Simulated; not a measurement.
**AlBH2 (triplet): correlated methods under varied settings at angle Al2–B1–H3 = 68.8°**

What do other methods and options give for AlBH2 (triplet) at this geometry, and how long do they take?

The runs use an electronic-structure code, Gaussian basis; the settings change from run to run.

11 further runs of the same task are left out: 6 that didn't finish, 5 set aside as unsound or not needed.

### 1 The geometry

The geometry derives from a PBE0/def2-TZVP stationary point (not a proven minimum). One angle is set to the value named; bond lengths are kept.

4 atoms, charge 0, spin multiplicity 3.

Atoms are counted from 1 here; the program's logs count them from 0.

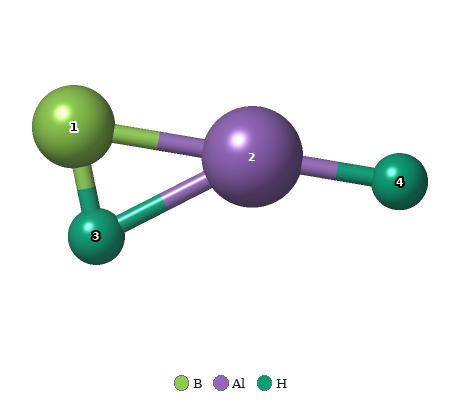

The structure; boron green, aluminium purple, hydrogen teal; atoms are numbered from 1 in the order of the file.

### 2 CCSD on UHF/def2-SVP

in.yaml reads:

```yaml
crystal:
  periodic: [false, false, false]
  atoms:
    - {symbol: B, position_ang: [-1.164914, 0.000000, 0.763785]}
    - {symbol: Al, position_ang: [0.410074, 0.000000, -0.314631]}
    - {symbol: H, position_ang: [-0.188732, 0.000000, 1.432191]}
    - {symbol: H, position_ang: [1.706144, 0.000000, -1.202069]}
basis:
  gaussian: {orbitals: def2-SVP}
magnetization: {spin_polarized: true, initial_magnetization: 2}
correlation: {method: ccsd, electrons: valence}
output: {forces: true}
```

Launch:

```sh
$ dft run in.yaml --threads 1 --pin off --events-out ev --progress --plain --max-ram 2393MiB
```

Log:

```text
Functional definition: HF
  name "HF"
  cite "Fock, Z. Phys. 61, 126 (1930) doi:10.1007/BF01340294"
  parent pbe
  exchange = exact_x
  correlation = 0
406 factors; integrals over basis functions are off by at most 1.2e-3 eV
mean field evaluation 1: about -7277.3191 eV, gradient 9.8e0 eV
mean field evaluation 2: about -7277.3496 eV, gradient 9.8e0 eV
mean field evaluation 4: about -7278.8361 eV, gradient 2.3e0 eV
mean field evaluation 8: about -7279.0568 eV, gradient 3.4e-1 eV
mean field evaluation 16: about -7279.0676 eV, gradient 1.1e-5 eV
mean field evaluation 32: about -7277.6332 eV, gradient 5.8e0 eV
mean field evaluation 64: about -7276.5941 eV, gradient 4.2e-2 eV
mean field evaluation 96: about -7276.3477 eV, gradient 6.2e-4 eV
mean field evaluation 128: about -7274.6791 eV, gradient 6.9e-2 eV
mean field -7279.06764485 eV, -267.5008020191 hartree, gradient 2.8e-6 eV, S^2 2.025338; 6 other end points of the search recorded, 0 dependent functions left out
determinant -7279.06764485 eV, -267.5008020191 hartree, with singles and doubles -7283.08813143 eV, -267.6485521756 hartree
determinant -7277.05803580 eV, -267.4269502486 hartree, with singles and doubles -7280.89704758 eV, -267.5680313293 hartree
determinant -7276.59424747 eV, -267.4099063418 hartree, with singles and doubles -7280.32774763 eV, -267.5471099421 hartree
determinant -7276.34771158 eV, -267.4008463151 hartree, with singles and doubles -7280.39667047 eV, -267.5496428097 hartree
determinant -7275.60519346 eV, -267.3735592774 hartree, with singles and doubles -7279.21465128 eV, -267.5062044058 hartree
6 core orbitals not correlated: weight in the atoms' cores, before any rotation towards them, 1.000 or more for the frozen orbitals, at most 0.000 for the correlated occupied ones
reference -7279.06764485 eV, -267.5008020191 hartree; 5, 3 occupied and 31, 33 virtual orbitals, 406 factors
second order -3.24925192 eV of doubles, -0.00000000 eV of singles
cycle   1  -4.02100780 eV  change   -5.2e-4 eV  update   1.8e-3
cycle   2  -4.02170572 eV  change   -7.0e-4 eV  update   1.5e-3
cycle   3  -4.02180491 eV  change   -9.9e-5 eV  update   7.3e-4
cycle   4  -4.02172525 eV  change    8.0e-5 eV  update   3.9e-4
cycle   5  -4.02217337 eV  change   -4.5e-4 eV  update   1.2e-4
cycle   6  -4.02226989 eV  change   -9.7e-5 eV  update   4.1e-5
cycle   7  -4.02226020 eV  change    9.7e-6 eV  update   2.3e-5
cycle   8  -4.02223595 eV  change    2.4e-5 eV  update   1.1e-5
cycle   9  -4.02223128 eV  change    4.7e-6 eV  update   4.5e-6
cycle  10  -4.02223264 eV  change   -1.4e-6 eV  update   1.8e-6
cycle  11  -4.02223304 eV  change   -3.9e-7 eV  update   5.7e-7
the calculation of the forces begins
Total energy: -7283.08987789 eV, -267.6486163569 hartree
Atom 0 at    -1.164914     0.000000     0.763785 Å, force    -1.109600     0.000000    -1.120424 eV/Å
Atom 1 at     0.410074     0.000000    -0.314631 Å, force    -0.527519    -0.000000    -1.472046 eV/Å
Atom 2 at    -0.188732     0.000000     1.432191 Å, force     1.321358    -0.000000     2.265757 eV/Å
Atom 3 at     1.706144     0.000000    -1.202069 Å, force     0.315761     0.000000     0.326713 eV/Å
Dipole moment:     0.569244     0.000000    -0.095951 e Å
```

It took 2.3 s on 1 thread of Intel Xeon Platinum 8488C, shared host.

From the report: ⟨S²⟩ of the determinant 2.025 (pure triplet: 2.00); correlation -4.0222 eV; T1 0.025; largest double amplitude 0.07.

### 3 NEVPT2(2,3)/STO-3G

in.yaml: that of step 2 with these lines changed.

```diff
@@ -8,5 +8,4 @@
 basis:
-  gaussian: {orbitals: def2-SVP}
-magnetization: {spin_polarized: true, initial_magnetization: 2}
-correlation: {method: ccsd, electrons: valence}
-output: {forces: true}
+  gaussian: {orbitals: STO-3G}
+magnetization: {spin_polarized: false, initial_magnetization: 2}
+correlation: {method: sc_nevpt2, electrons: outside_noble_gas, active_space: {window: {electrons: 2, orbitals: 3}}}
```

Launched as before.

Log:

```text
Functional definition: HF
  name "HF"
  cite "Fock, Z. Phys. 61, 126 (1930) doi:10.1007/BF01340294"
  parent pbe
  exchange = exact_x
  correlation = 0
182 factors; integrals over basis functions are off by at most 1.1e-4 eV
mean field evaluation 1: about -7188.9060 eV, gradient 1.5e1 eV
mean field evaluation 2: about -7188.9181 eV, gradient 1.5e1 eV
mean field evaluation 4: about -7191.4698 eV, gradient 3.7e0 eV
mean field evaluation 8: about -7192.1392 eV, gradient 3.3e-1 eV
mean field -7192.14112249 eV, -264.3063112430 hartree, gradient 9.5e-6 eV, S^2 2.000000; 0 other end points of the search recorded, 0 dependent functions left out
reference -7192.14112249 eV, -264.3063112430 hartree; 11, 9 occupied and 5, 7 virtual orbitals, 182 factors
state -7192.14112249 eV, -264.3063112430 hartree
state -7192.14112249 eV, -264.3063112430 hartree; corrected -7193.72773328 eV, -264.3646181144 hartree
WARN: 1 active orbitals are nearly empty or full. The corrections depend on them more than the energy does, and are more stable in an active space without them
Total energy: -7193.72773328 eV, -264.3646181144 hartree
```

It took 0.15 s on 1 thread of Intel Xeon Platinum 8488C, shared host.

From the report: 4 determinants; active occupations 1.00, 1.00, 0.00. The report marks this result as in doubt.

### 4 CISD/cc-pVDZ

in.yaml: that of step 3 with these lines changed.

```diff
@@ -8,4 +8,5 @@
 basis:
-  gaussian: {orbitals: STO-3G}
+  gaussian: {orbitals: cc-pVDZ}
 magnetization: {spin_polarized: false, initial_magnetization: 2}
-correlation: {method: sc_nevpt2, electrons: outside_noble_gas, active_space: {window: {electrons: 2, orbitals: 3}}}
+correlation: {active_space: {ras: {orbitals: [3, 2, 31], electrons: 8, max_holes: 2, max_particles: 2}, fixed_orbitals: true}}
+accuracy: high
```

The command is unchanged.

Log:

```text
Functional definition: HF
  name "HF"
  cite "Fock, Z. Phys. 61, 126 (1930) doi:10.1007/BF01340294"
  parent pbe
  exchange = exact_x
  correlation = 0
881 factors; integrals over basis functions are off by at most 3.8e-9 eV
mean field evaluation 1: about -7279.9276 eV, gradient 1.1e1 eV
mean field evaluation 2: about -7279.9777 eV, gradient 1.1e1 eV
mean field evaluation 4: about -7281.4356 eV, gradient 3.0e0 eV
mean field evaluation 8: about -7281.6437 eV, gradient 5.7e-1 eV
mean field evaluation 16: about -7281.6589 eV, gradient 4.3e-5 eV
mean field -7281.65890643 eV, -267.5960291257 hartree, gradient 1.4e-8 eV, S^2 2.000000; 0 other end points of the search recorded, 0 dependent functions left out
reference -7281.65890643 eV, -267.5960291257 hartree; 11, 9 occupied and 31, 33 virtual orbitals, 881 factors
state -7285.60165069 eV, -267.7409223048 hartree
Total energy: -7285.60165069 eV, -267.7409223048 hartree
```

Wall time 1.3 s (1 thread of Intel Xeon Platinum 8488C, shared host).

From the report: 41,344 determinants.

### 5 CCSDT on ROHF/cc-pVDZ

in.yaml: that of step 4 with these lines changed.

```diff
@@ -8,5 +8,5 @@
 basis:
-  gaussian: {orbitals: cc-pVDZ}
+  gaussian: {orbitals: cc-pVDZ, fitting: {mean_field: def2-universal-jkfit}}
 magnetization: {spin_polarized: false, initial_magnetization: 2}
-correlation: {active_space: {ras: {orbitals: [3, 2, 31], electrons: 8, max_holes: 2, max_particles: 2}, fixed_orbitals: true}}
+correlation: {method: ccsdt, electrons: outside_noble_gas}
 accuracy: high
```

Same command.

Log:

```text
Functional definition: HF
  name "HF"
  cite "Fock, Z. Phys. 61, 126 (1930) doi:10.1007/BF01340294"
  parent pbe
  exchange = exact_x
  correlation = 0
239 factors; integrals over basis functions are off by at most 3.7e-1 eV
mean field evaluation 1: about -7279.9834 eV, gradient 1.1e1 eV
mean field evaluation 2: about -7281.0526 eV, gradient 5.9e0 eV
mean field evaluation 4: about -7281.5994 eV, gradient 1.2e0 eV
mean field evaluation 8: about -7281.6587 eV, gradient 2.9e-3 eV
mean field evaluation 16: about -7281.6545 eV, gradient 3.1e-1 eV
mean field evaluation 32: about -7279.2133 eV, gradient 1.9e-1 eV
mean field evaluation 64: about -7277.2928 eV, gradient 2.9e-2 eV
mean field evaluation 96: about -7279.2124 eV, gradient 1.0e-1 eV
mean field -7281.65873948 eV, -267.5960229903 hartree, gradient 2.7e-8 eV, S^2 2.000000; 2 other end points of the search recorded, 0 dependent functions left out
determinant -7281.65873948 eV, -267.5960229903 hartree, with singles and doubles -7285.83214562 eV, -267.7493928372 hartree
determinant -7279.21202494 eV, -267.5061078895 hartree, with singles and doubles -7283.07435561 eV, -267.6480459235 hartree
determinant -7279.18618407 eV, -267.5051582549 hartree, with singles and doubles -7283.64055591 eV, -267.6688534007 hartree
6 core orbitals not correlated: weight in the atoms' cores, before any rotation towards them, 1.000 or more for the frozen orbitals, at most 0.000 for the correlated occupied ones
reference -7281.65873948 eV, -267.5960229903 hartree; 5, 3 occupied and 31, 33 virtual orbitals, 239 factors
second order -3.30792188 eV of doubles, -0.05595301 eV of singles
cycle   1  -3.92394430 eV  change   -5.6e-1 eV  update   7.7e-2
cycle   2  -4.26481192 eV  change   -3.4e-1 eV  update   3.8e-2
cycle   3  -4.34443947 eV  change   -8.0e-2 eV  update   2.1e-2
cycle   4  -4.34651856 eV  change   -2.1e-3 eV  update   1.1e-2
cycle   5  -4.35515742 eV  change   -8.6e-3 eV  update   6.0e-3
cycle   6  -4.35542530 eV  change   -2.7e-4 eV  update   3.9e-3
cycle   7  -4.35720627 eV  change   -1.8e-3 eV  update   2.1e-3
cycle   8  -4.35920532 eV  change   -2.0e-3 eV  update   1.1e-3
cycle   9  -4.35861296 eV  change    5.9e-4 eV  update   5.5e-4
cycle  10  -4.35840312 eV  change    2.1e-4 eV  update   2.7e-4
cycle  11  -4.35849571 eV  change   -9.3e-5 eV  update   1.5e-4
cycle  12  -4.35860850 eV  change   -1.1e-4 eV  update   9.1e-5
cycle  13  -4.35867473 eV  change   -6.6e-5 eV  update   4.7e-5
cycle  14  -4.35863607 eV  change    3.9e-5 eV  update   2.6e-5
cycle  15  -4.35860682 eV  change    2.9e-5 eV  update   1.3e-5
cycle  16  -4.35861076 eV  change   -3.9e-6 eV  update   6.7e-6
cycle  17  -4.35861469 eV  change   -3.9e-6 eV  update   3.8e-6
cycle  18  -4.35861794 eV  change   -3.3e-6 eV  update   2.0e-6
cycle  19  -4.35861901 eV  change   -1.1e-6 eV  update   1.1e-6
cycle  20  -4.35861802 eV  change    9.9e-7 eV  update   5.9e-7
cycle  21  -4.35861749 eV  change    5.3e-7 eV  update   3.5e-7
cycle  22  -4.35861734 eV  change    1.5e-7 eV  update   1.8e-7
cycle  23  -4.35861733 eV  change    8.3e-9 eV  update   1.0e-7
cycle  24  -4.35861739 eV  change   -5.9e-8 eV  update   6.8e-8
cycle  25  -4.35861741 eV  change   -2.3e-8 eV  update   4.3e-8
cycle  26  -4.35861743 eV  change   -1.8e-8 eV  update   2.9e-8
cycle  27  -4.35861740 eV  change    2.9e-8 eV  update   2.6e-8
cycle  28  -4.35861740 eV  change   -2.2e-9 eV  update   1.3e-8
cycle  29  -4.35861740 eV  change    7.3e-9 eV  update   8.1e-9
cycle  30  -4.35861739 eV  change    3.7e-9 eV  update   4.1e-9
cycle  31  -4.35861739 eV  change    1.3e-9 eV  update   2.1e-9
cycle  32  -4.35861739 eV  change   5.2e-10 eV  update   1.1e-9
cycle  33  -4.35861739 eV  change  -4.3e-10 eV  update  6.8e-10
cycle  34  -4.35861739 eV  change  -4.1e-10 eV  update  4.1e-10
Total energy: -7286.01735687 eV, -267.7561992251 hartree
```

Wall time 5.5 s (1 thread of Intel Xeon Platinum 8488C, shared host).

From the report: correlation -4.3586 eV; T1 0.035; largest double amplitude 0.07.

### 6 CCSD(T) on ROHF/aug-cc-pVDZ

in.yaml: that of step 5 with these lines changed.

```diff
@@ -8,5 +8,5 @@
 basis:
-  gaussian: {orbitals: cc-pVDZ, fitting: {mean_field: def2-universal-jkfit}}
+  gaussian: {orbitals: aug-cc-pVDZ}
 magnetization: {spin_polarized: false, initial_magnetization: 2}
-correlation: {method: ccsdt, electrons: outside_noble_gas}
-accuracy: high
+correlation: {method: ccsd_t, electrons: valence}
+output: {forces: true}
```

Launched as before.

Log:

```text
Functional definition: HF
  name "HF"
  cite "Fock, Z. Phys. 61, 126 (1930) doi:10.1007/BF01340294"
  parent pbe
  exchange = exact_x
  correlation = 0
670 factors; integrals over basis functions are off by at most 8.5e-4 eV
mean field evaluation 1: about -7279.6347 eV, gradient 1.3e1 eV
mean field evaluation 2: about -7279.6361 eV, gradient 1.3e1 eV
mean field evaluation 4: about -7281.4301 eV, gradient 3.2e0 eV
mean field evaluation 8: about -7281.6979 eV, gradient 2.3e-1 eV
mean field evaluation 16: about -7281.4296 eV, gradient 3.2e0 eV
mean field evaluation 32: about -7279.2636 eV, gradient 2.4e0 eV
mean field evaluation 64: about -7279.2595 eV, gradient 9.5e-1 eV
mean field evaluation 96: about -7279.2536 eV, gradient 3.0e-2 eV
mean field -7281.69988829 eV, -267.5975351813 hartree, gradient 5.1e-6 eV, S^2 2.000000; 2 other end points of the search recorded, 0 dependent functions left out
determinant -7281.69988829 eV, -267.5975351813 hartree, with singles and doubles -7286.02836109 eV, -267.7566036227 hartree
determinant -7279.29712639 eV, -267.5092353099 hartree, with singles and doubles -7283.30436062 eV, -267.6564984518 hartree
determinant -7279.25470696 eV, -267.5076764246 hartree, with singles and doubles -7283.86203961 eV, -267.6769927766 hartree
6 core orbitals not correlated: weight in the atoms' cores, before any rotation towards them, 1.000 or more for the frozen orbitals, at most 0.000 for the correlated occupied ones
reference -7281.69988829 eV, -267.5975351813 hartree; 5, 3 occupied and 57, 59 virtual orbitals, 670 factors
second order -3.44626915 eV of doubles, -0.05790886 eV of singles
cycle   1  -4.30505707 eV  change   -1.3e-1 eV  update   2.0e-2
cycle   2  -4.31268391 eV  change   -7.6e-3 eV  update   6.9e-3
cycle   3  -4.31566497 eV  change   -3.0e-3 eV  update   3.4e-3
cycle   4  -4.31745417 eV  change   -1.8e-3 eV  update   2.1e-3
cycle   5  -4.31840751 eV  change   -9.5e-4 eV  update   1.4e-3
cycle   6  -4.31886412 eV  change   -4.6e-4 eV  update   6.7e-4
cycle   7  -4.31896702 eV  change   -1.0e-4 eV  update   2.7e-4
cycle   8  -4.31893252 eV  change    3.5e-5 eV  update   1.2e-4
cycle   9  -4.31890758 eV  change    2.5e-5 eV  update   5.3e-5
cycle  10  -4.31890686 eV  change    7.2e-7 eV  update   2.3e-5
cycle  11  -4.31891215 eV  change   -5.3e-6 eV  update   9.9e-6
cycle  12  -4.31891447 eV  change   -2.3e-6 eV  update   4.5e-6
cycle  13  -4.31891482 eV  change   -3.4e-7 eV  update   2.0e-6
cycle  14  -4.31891492 eV  change   -9.8e-8 eV  update   8.9e-7
perturbative correction -0.16227755 eV, -0.0059635898 hartree
the calculation of the forces begins
Total energy: -7286.18108075 eV, -267.7622159668 hartree
Atom 0 at    -1.164914     0.000000     0.763785 Å, force    -1.575732     0.000000    -0.892394 eV/Å
Atom 1 at     0.410074     0.000000    -0.314631 Å, force    -0.218251    -0.000000    -1.632390 eV/Å
Atom 2 at    -0.188732     0.000000     1.432191 Å, force     1.356045    -0.000000     2.320454 eV/Å
Atom 3 at     1.706144     0.000000    -1.202069 Å, force     0.437938     0.000000     0.204330 eV/Å
Dipole moment:     0.523796    -0.000000    -0.124184 e Å
```

Run time: 9 s. Hardware: 1 thread of Intel Xeon Platinum 8488C, shared host; peak memory 0.37 GiB.

From the report: correlation -4.4812 eV; T1 0.033; largest double amplitude 0.02.

### 7 All runs side by side

Where basis and cores are those of an earlier UCCSDT(Q)/cc-pVDZ run (-7286.0285 eV), and the state is the same kind, the miss against it is given. † marks a result that the program doubts.

| level | correlated | functions | energy (eV) | from UCCSDT(Q) (meV) | time |
| --- | --- | --- | --- | --- | --- |
| CCSD on UHF/def2-SVP | valence | 42 | -7283.0899 |  | 2.3 s |
| NEVPT2(2,3)/STO-3G † | outside noble gas | 16 | -7193.7277 |  | 0.15 s |
| CISD/cc-pVDZ | outside noble gas | 42 | -7285.6017 | 426.9 | 1.3 s |
| CCSDT on ROHF/cc-pVDZ | outside noble gas | 42 | -7286.0174 | 11.2 | 5.5 s |
| CCSD(T) on ROHF/aug-cc-pVDZ | valence | 68 | -7286.1811 |  | 9 s |

### 8 What came out

| quantity | value |
| --- | --- |
| runs | 5 |
| quickest | NEVPT2(2,3)/STO-3G †, 0.15 s |
| slowest | CCSD(T) on ROHF/aug-cc-pVDZ, 9 s |

What this shows: Total energies in different bases, with other cores or another treatment of relativity can't be set against each other. CCSD(T) on ROHF/aug-cc-pVDZ took 60 times as long as NEVPT2(2,3)/STO-3G †; the jobs differ in more than the method. Among the correlated runs with a miss given, it spans +11 to +427 meV.
